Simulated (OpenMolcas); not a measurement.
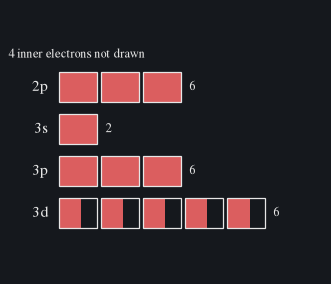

The outer shells of the leading configuration of the lowest level: a box for each of the 2l + 1 orbitals, shaded by the share of the shell that is filled, with the electron count at the right.

## Run report: Fe²⁺, multiconfigurational calculation (part 1 of 2)

- system: Fe²⁺, among 4 point charges of −1 e at 2.01 Å, tetrahedron (Td), whose field is part of the energies.
- method: state-averaged CASSCF, active space 6 electrons in the shell 3d, basis ANO-RCC-VTZP, DKH2 scalar Hamiltonian, spin-orbit coupling by RASSI with atomic mean-field integrals (OpenMolcas)

## Results in brief

- outcome: converged
- energy of the lowest spin-free term: −1272.63999 hartree
- energy of the lowest spin-orbit level: −1272.64097 hartree
- largest spread among components of a term: 0.0 cm⁻¹
- hardware: 1 thread of Arm Neoverse N1, 24 GiB of memory available, shared host
- wall time: 40 s

## Remarks

Without dynamic correlation the splittings between terms come out too large, often by 20 to 50 %. Limits: point charges lack covalency, field too small at true ligand charges.

## The input
```
&GATEWAY
Coord
1

Fe 0.0 0.0 0.0
Basis=ANO-RCC-VTZP
Group=NoSym
NoMove
AngMom=0.0 0.0 0.0
AMFI
XField
4 Angstrom 0
1.160474 1.160474 1.160474 -1.000000
1.160474 -1.160474 -1.160474 -1.000000
-1.160474 1.160474 -1.160474 -1.000000
-1.160474 -1.160474 1.160474 -1.000000
&SEWARD
&RASSCF
FileOrb=start.orb
Symmetry=1
Spin=5
nActEl=6 0 0
Inactive=9
Ras2=5
CIRoot=5 5 1
SDav=5
CIMx=300
Iter=120 100
PrWF=0.3
OrbListing=Nothing
MaxOrb=0
>>> COPY $Project.JobIph JOB001
&RASSCF
FileOrb=start.orb
Symmetry=1
Spin=3
nActEl=6 0 0
Inactive=9
Ras2=5
CIRoot=45 45 1
SDav=45
CIMx=300
Iter=120 100
PrWF=0.3
OrbListing=Nothing
MaxOrb=0
>>> COPY $Project.JobIph JOB002
&RASSCF
FileOrb=start.orb
Symmetry=1
Spin=1
nActEl=6 0 0
Inactive=9
Ras2=5
CIRoot=50 50 1
SDav=50
CIMx=300
Iter=120 100
PrWF=0.3
OrbListing=Nothing
MaxOrb=0
>>> COPY $Project.JobIph JOB003
&RASSI
NrOfJobIphs=3 5 45 50
1 2 3 4 5
1 2 3 4 5 6 7 8 9 10 11 12 13 14 15 16 17 18 19 20 21 22 23 24 25 26 27
28 29 30 31 32 33 34 35 36 37 38 39 40 41 42 43 44 45
1 2 3 4 5 6 7 8 9 10 11 12 13 14 15 16 17 18 19 20 21 22 23 24 25 26 27
28 29 30 31 32 33 34 35 36 37 38 39 40 41 42 43 44 45 46 47 48 49 50
IphNames
JOB001
JOB002
JOB003
EJob
SpinOrbit
DIPRint=1.0
SOCoupling=1000.0
Subsets=2
Property=9
'ANGMOM' 1 'ANGMOM' 2 'ANGMOM' 3 'MLTPL  1' 1 'MLTPL  1' 2 'MLTPL  1' 3
'AMFI' 1 'AMFI' 2 'AMFI' 3
SOProperty=3
'ANGMOM' 1 'ANGMOM' 2 'ANGMOM' 3
```

The file start.orb holds starting orbitals from an earlier step. A driver script formed the levels outside the program, from RASSI's spin-orbit matrix and the active-space energies, averaged over the components of each term or state.

Launched with:
```bash
OMP_NUM_THREADS=1 MOLCAS_MEM=1689 MOLCAS_PROJECT=a pymolcas a.inp > a.log  # once for each step of the input, in one work folder
```

## Log (extracts)
```
--- SEWARD ---
Basis set label: FE.ANO-RCC...6S5P3D2F1G.

      Electronic valence basis set:
      ------------------
      Associated Effective Charge  26.000000 au
      Associated Actual Charge     26.000000 au
      Nuclear Model: Point charge

      Shell  nPrim  nBasis  Cartesian Spherical Contaminant
         s      21       6        X
         p      15       5        X
         d      10       3                 X
         f       6       2                 X
         g       4       1                 X
                  Relativistic Douglas-Kroll-Hess integrals:
                    - DKH order of Hamiltonian: 2
                    - DKH order of Properties : 0
                  Atomic mean-field integrals
--- RASSCF ---
Wave function specifications:
      -----------------------------

      Number of closed shell electrons          18
      Number of electrons in active shells       6
      Max number of holes in RAS1 space          0
      Max nr of electrons in RAS3 space          0
      Number of inactive orbitals                9
      Number of active orbitals                  5
      Number of secondary orbitals              45
      Spin quantum number                      2.0
      State symmetry                             1
Orbital specifications:
      -----------------------

      Symmetry species                           1
                                                 a
      Frozen orbitals                            0
      Inactive orbitals                          9
      Active orbitals                            5
      RAS1 orbitals                              0
      RAS2 orbitals                              5
      RAS3 orbitals                              0
      Secondary orbitals                        45
      Deleted orbitals                           0
      Number of basis functions                 59
      Number of CSFs                             5
      Number of root(s) required                 5
      Iter CI   SX   CI       RASSCF       Energy    max ROT     max BLB   max BLB  Level Ln srch  Step   QN
          iter iter root      energy       change     param      element    value   shift minimum  type update
 Nr of preliminary CI iterations:   1
      Total energies have been shifted. Add                -1000.00 au
        1   1   12    0  -272.58143479    0.00E+00  -9.34E-02   13  30 1  1.58E-01*  0.17   0.00    SX    NO
        2   1   13    0  -272.62335407   -4.19E-02* -2.99E-02    8  22 1  1.45E-01*  0.37   0.00    SX    NO
        3   1   12    0  -272.63287980   -9.53E-03*  1.94E-02    7  21 1 -7.25E-02*  0.26   0.00    SX    NO
        4   1   12    0  -272.63552345   -2.64E-03* -1.18E-02    9  23 1  4.66E-02*  0.33   0.00    SX    NO
        5   1   12    0  -272.63659830   -1.07E-03*  4.34E-03    9  23 1 -2.78E-02*  0.29   0.63    QN   YES
        6   1    9    0  -272.63718295   -5.85E-04* -3.30E-04    8  22 1 -3.66E-04*  0.30   1.01    QN   YES
        7   1    8    0  -272.63718374   -7.91E-07* -1.90E-04   10  23 1 -1.46E-04*  0.30   1.57    LS   YES
        8   1    8    0  -272.63718386   -1.22E-07*  4.04E-05    9  23 1  1.79E-04*  0.30   1.00    QN   YES
        9   1    7    0  -272.63718389   -3.02E-08*  3.83E-06    7  21 1  1.89E-05   0.30   1.11    QN   YES
       10   1    4    0  -272.63718389   -4.22E-10  -1.26E-06   12  29 1  2.17E-06   0.30   1.06    QN   YES
      Convergence after 10 iterations
       11   1    4    0  -272.63718389   -1.32E-11  -1.26E-06   14  31 1  6.64E-07   0.30   1.06    QN   YES
      Natural orbitals and occupation numbers for root  1
      sym 1:   1.000000   1.000000   1.000000   1.000000   2.000000
      Natural orbitals and occupation numbers for root  2
      sym 1:   1.000000   1.000000   2.000000   1.000000   1.000000
      Natural orbitals and occupation numbers for root  3
      sym 1:   2.000000   1.000000   1.000000   1.000000   1.000000
::    RASSCF root number  1 Total energy:  -1272.63998718
::    RASSCF root number  2 Total energy:  -1272.63998718
::    RASSCF root number  3 Total energy:  -1272.63531504
::    RASSCF root number  4 Total energy:  -1272.63531504
::    RASSCF root number  5 Total energy:  -1272.63531504
--- RASSCF ---
Wave function specifications:
      -----------------------------

      Number of closed shell electrons          18
      Number of electrons in active shells       6
      Max number of holes in RAS1 space          0
      Max nr of electrons in RAS3 space          0
      Number of inactive orbitals                9
      Number of active orbitals                  5
      Number of secondary orbitals              45
      Spin quantum number                      1.0
      State symmetry                             1
Orbital specifications:
      -----------------------

      Symmetry species                           1
                                                 a
      Frozen orbitals                            0
      Inactive orbitals                          9
      Active orbitals                            5
      RAS1 orbitals                              0
      RAS2 orbitals                              5
      RAS3 orbitals                              0
      Secondary orbitals                        45
      Deleted orbitals                           0
      Number of basis functions                 59
      Number of CSFs                            45
      Number of root(s) required                45
      Iter CI   SX   CI       RASSCF       Energy    max ROT     max BLB   max BLB  Level Ln srch  Step   QN
          iter iter root      energy       change     param      element    value   shift minimum  type update
 Nr of preliminary CI iterations:   1
      Total energies have been shifted. Add                -1000.00 au
        1   1   11    0  -272.48078977    0.00E+00   1.00E-02   10  27 1 -1.80E-02*  0.30   0.00    SX    NO
        2   1   11    0  -272.48143237   -6.43E-04*  2.22E-03    7  21 1 -1.74E-02*  0.28   0.00    SX    NO
        3   1   11    0  -272.48152945   -9.71E-05* -2.23E-03    7  21 1  6.80E-03*  0.29   0.00    SX    NO
        4   1   10    0  -272.48156089   -3.14E-05*  1.23E-03    7  21 1 -5.29E-03*  0.28   0.00    SX    NO
        5   1   10    0  -272.48157276   -1.19E-05* -5.00E-04    7  21 1  3.09E-03*  0.29   0.61    QN   YES
        6   1    7    0  -272.48158061   -7.85E-06*  2.23E-05    7  21 1 -2.60E-05   0.28   1.01    QN   YES
        7   1    7    0  -272.48158061   -4.12E-09   1.44E-05    7  21 1 -1.08E-05   0.28   1.50    QN   YES
      Convergence after  7 iterations
        8   1    7    0  -272.48158061   -6.53E-10   1.44E-05    7  21 1  1.59E-06   0.28   1.50    QN   YES
      Natural orbitals and occupation numbers for root  1
      sym 1:   0.742105   1.586148   1.636333   1.018282   1.017131
      Natural orbitals and occupation numbers for root  2
      sym 1:   1.018716   1.637572   1.584908   1.016785   0.742019
      Natural orbitals and occupation numbers for root  3
      sym 1:   0.742921   1.618194   1.604297   1.017498   1.017091
::    RASSCF root number  1 Total energy:  -1272.53872083
::    RASSCF root number  2 Total energy:  -1272.53872083
::    RASSCF root number  3 Total energy:  -1272.53872083
::    RASSCF root number  4 Total energy:  -1272.53763633
::    RASSCF root number  5 Total energy:  -1272.53763633
::    RASSCF root number  6 Total energy:  -1272.53500630
::    RASSCF root number  7 Total energy:  -1272.53500630
::    RASSCF root number  8 Total energy:  -1272.53500630
::    RASSCF root number  9 Total energy:  -1272.53403936
::    RASSCF root number 10 Total energy:  -1272.53403936
::    RASSCF root number 11 Total energy:  -1272.53403936
::    RASSCF root number 12 Total energy:  -1272.52526471
::    RASSCF root number 13 Total energy:  -1272.52526471
::    RASSCF root number 14 Total energy:  -1272.52526471
::    RASSCF root number 15 Total energy:  -1272.52216003
::    RASSCF root number 16 Total energy:  -1272.52092109
::    RASSCF root number 17 Total energy:  -1272.52092109
::    RASSCF root number 18 Total energy:  -1272.52092109
::    RASSCF root number 19 Total energy:  -1272.51836943
::    RASSCF root number 20 Total energy:  -1272.51836943
::    RASSCF root number 21 Total energy:  -1272.51836943
::    RASSCF root number 22 Total energy:  -1272.51138493
::    RASSCF root number 23 Total energy:  -1272.50983366
::    RASSCF root number 24 Total energy:  -1272.50983366
::    RASSCF root number 25 Total energy:  -1272.50983366
::    RASSCF root number 26 Total energy:  -1272.50946247
::    RASSCF root number 27 Total energy:  -1272.50946247
::    RASSCF root number 28 Total energy:  -1272.50669404
::    RASSCF root number 29 Total energy:  -1272.50669404
::    RASSCF root number 30 Total energy:  -1272.50669404
--- RASSCF ---
Wave function specifications:
      -----------------------------

      Number of closed shell electrons          18
      Number of electrons in active shells       6
      Max number of holes in RAS1 space          0
      Max nr of electrons in RAS3 space          0
      Number of inactive orbitals                9
      Number of active orbitals                  5
      Number of secondary orbitals              45
      Spin quantum number                      0.0
      State symmetry                             1
Orbital specifications:
      -----------------------

      Symmetry species                           1
                                                 a
      Frozen orbitals                            0
      Inactive orbitals                          9
      Active orbitals                            5
      RAS1 orbitals                              0
      RAS2 orbitals                              5
      RAS3 orbitals                              0
      Secondary orbitals                        45
      Deleted orbitals                           0
      Number of basis functions                 59
      Number of CSFs                            50
      Number of root(s) required                50
      Iter CI   SX   CI       RASSCF       Energy    max ROT     max BLB   max BLB  Level Ln srch  Step   QN
          iter iter root      energy       change     param      element    value   shift minimum  type update
 Nr of preliminary CI iterations:   1
      Total energies have been shifted. Add                -1000.00 au
        1   1   10    0  -272.40417747    0.00E+00   5.11E-03   10  27 1 -9.05E-03*  0.28   0.00    SX    NO
        2   1    9    0  -272.40433976   -1.62E-04*  1.18E-03    7  21 1 -8.82E-03*  0.27   0.00    SX    NO
        3   1   10    0  -272.40436493   -2.52E-05* -1.18E-03    7  21 1  3.59E-03*  0.28   0.00    SX    NO
        4   1   10    0  -272.40437338   -8.45E-06*  6.66E-04    7  21 1 -2.80E-03*  0.28   0.00    SX    NO
        5   1    9    0  -272.40437671   -3.34E-06* -2.74E-04    7  21 1  1.68E-03*  0.28   0.61    QN   YES
        6   1    6    0  -272.40437906   -2.34E-06*  1.30E-05    7  21 1 -1.46E-05   0.28   1.00    QN   YES
        7   1    5    0  -272.40437906   -1.17E-09   8.86E-06   10  20 1  5.37E-06   0.28   1.58    QN   YES
      Convergence after  7 iterations
        8   1    5    0  -272.40437906   -2.08E-10   8.86E-06    7  21 1  1.18E-06   0.28   1.58    QN   YES
      Natural orbitals and occupation numbers for root  1
      sym 1:   1.099448   1.536773   0.902238   1.722061   0.739480
      Natural orbitals and occupation numbers for root  2
      sym 1:   0.727996   1.722061   0.925206   1.536773   1.087964
      Natural orbitals and occupation numbers for root  3
      sym 1:   1.007692   1.225820   0.991386   1.973210   0.801892
::    RASSCF root number  1 Total energy:  -1272.48854853
::    RASSCF root number  2 Total energy:  -1272.48854853
::    RASSCF root number  3 Total energy:  -1272.48819344
::    RASSCF root number  4 Total energy:  -1272.48819344
::    RASSCF root number  5 Total energy:  -1272.48819344
::    RASSCF root number  6 Total energy:  -1272.48695422
::    RASSCF root number  7 Total energy:  -1272.48421474
::    RASSCF root number  8 Total energy:  -1272.48421474
::    RASSCF root number  9 Total energy:  -1272.48421474
::    RASSCF root number 10 Total energy:  -1272.48404485
::    RASSCF root number 11 Total energy:  -1272.48404485
::    RASSCF root number 12 Total energy:  -1272.48404485
::    RASSCF root number 13 Total energy:  -1272.48398895
::    RASSCF root number 14 Total energy:  -1272.47985351
::    RASSCF root number 15 Total energy:  -1272.47985351
::    RASSCF root number 16 Total energy:  -1272.47985351
::    RASSCF root number 17 Total energy:  -1272.47650637
::    RASSCF root number 18 Total energy:  -1272.47650637
::    RASSCF root number 19 Total energy:  -1272.47449625
::    RASSCF root number 20 Total energy:  -1272.47449625
::    RASSCF root number 21 Total energy:  -1272.47449625
::    RASSCF root number 22 Total energy:  -1272.47265918
::    RASSCF root number 23 Total energy:  -1272.45019397
::    RASSCF root number 24 Total energy:  -1272.43988941
::    RASSCF root number 25 Total energy:  -1272.43988941
::    RASSCF root number 26 Total energy:  -1272.43554633
::    RASSCF root number 27 Total energy:  -1272.43554633
::    RASSCF root number 28 Total energy:  -1272.43554633
::    RASSCF root number 29 Total energy:  -1272.40580740
::    RASSCF root number 30 Total energy:  -1272.40580740
```

(Continued in part 2.)
